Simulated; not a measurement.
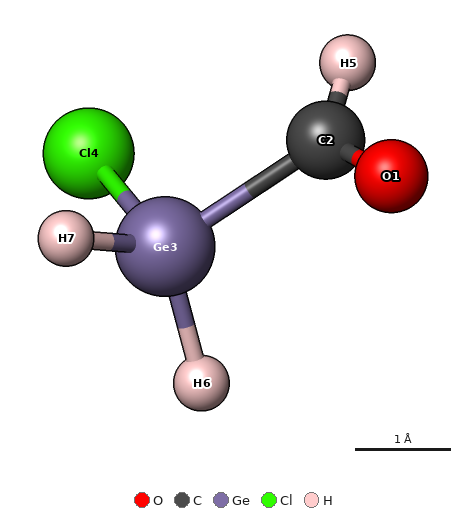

The structure as given in the input (ball-and-stick view, seen at a tilt; atoms are numbered from 1 in the order of the input). Sticks mark near contacts.

## Run report: CH$_{3}$ClGeO, single-point calculation

CH$_{3}$ClGeO, computed with RHF/aug-cc-pVDZ.

Some settings of this run were made unusual or wrong on purpose. The geometry was changed on purpose from one at this level: PBE0-D4/def2-TZVP. Figures and captions count atoms from 1; the log counts them from 0 in places.

Input:
```yaml
crystal:
  periodic: [false, false, false]
  atoms:
    - {symbol: O, position_ang: [0.974860, -1.675326, 1.014782]}
    - {symbol: C, position_ang: [0.244917, -1.252166, 0.139437]}
    - {symbol: Ge, position_ang: [0.024423, 0.806478, 0.010310]}
    - {symbol: Cl, position_ang: [-1.418142, 1.047012, -1.574873]}
    - {symbol: H, position_ang: [-0.282845, -1.858298, -0.504276]}
    - {symbol: H, position_ang: [-0.653015, 1.378784, 1.290345]}
    - {symbol: H, position_ang: [1.221479, 1.502644, -0.439736]}
basis:
  gaussian: {orbitals: aug-cc-pVDZ}
hamiltonian: {xc: {name: HF}, dispersion: d4}
output: {forces: true}
```

Command:
```bash
dft run in.yaml --threads 2 --pin off --events-out ev --progress --plain --max-ram 4352MiB
```

The program's output:
```
Functional definition: HF
  name "HF"
  cite "Fock, Z. Phys. 61, 126 (1930) doi:10.1007/BF01340294"
  parent pbe
  exchange = exact_x
  correlation = 0
1384 factors; integrals over basis functions are off by at most 5.4e-4 eV
mean field evaluation 1: about -72089.3993 eV, gradient 3.4e1 eV
mean field evaluation 2: about -72089.4528 eV, gradient 3.4e1 eV
mean field evaluation 4: about -72092.2135 eV, gradient 3.4e0 eV
mean field evaluation 8: about -72092.2708 eV, gradient 4.0e-1 eV
mean field -72092.27239283 eV, -2649.3421445390 hartree, gradient 1.5e-5 eV, S^2 0.000000; 0 other end points of the search recorded, 0 dependent functions left out
the calculation of the forces begins
reference -72092.27239283 eV, -2649.3421445390 hartree; 33, 33 occupied and 103, 103 virtual orbitals, 1384 factors
Total energy: -72092.76069782 eV, -2649.3600894165 hartree
Atom 0 at     0.974860    -1.675326     1.014782 Å, force    -1.470565     0.482626    -1.864199 eV/Å
Atom 1 at     0.244917    -1.252166     0.139437 Å, force     2.882219     2.561324     3.767467 eV/Å
Atom 2 at     0.024423     0.806478     0.010310 Å, force    -1.360520    -1.603000     0.967175 eV/Å
Atom 3 at    -1.418142     1.047012    -1.574873 Å, force    -0.380750     0.078815    -0.410555 eV/Å
Atom 4 at    -0.282845    -1.858298    -0.504276 Å, force    -1.372865    -1.895516    -1.769476 eV/Å
Atom 5 at    -0.653015     1.378784     1.290345 Å, force     0.401484    -0.254188    -0.408142 eV/Å
Atom 6 at     1.221479     1.502644    -0.439736 Å, force     1.300997     0.629939    -0.282271 eV/Å
Dipole moment:     0.030599     0.170186    -0.031834 e Å
```

What the run reported:

```json
{"quantity": "outcome", "value": "converged"}
{"quantity": "total energy", "value": "−72092.7607 eV"}
{"quantity": "mean-field energy", "value": "−72092.2724 eV"}
{"quantity": "dispersion energy", "value": "−0.4883 eV"}
{"quantity": "SCF solution under orbital rotations", "value": "stable"}
{"quantity": "largest force (length of the vector)", "value": "5.391 eV/Å"}
{"quantity": "dipole moment", "value": "0.84 D"}
{"quantity": "hardware", "value": "2 threads of Arm Neoverse V2, 23 GiB of memory available, shared host"}
{"quantity": "wall time", "value": "3.3 s (CPU time 5.9 s)"}
{"quantity": "peak memory", "value": "0.36 GiB"}
```

What went wrong:

A setting was made wrong on purpose: damping. The program still converged; that alone doesn't make its numbers results for the intended system.
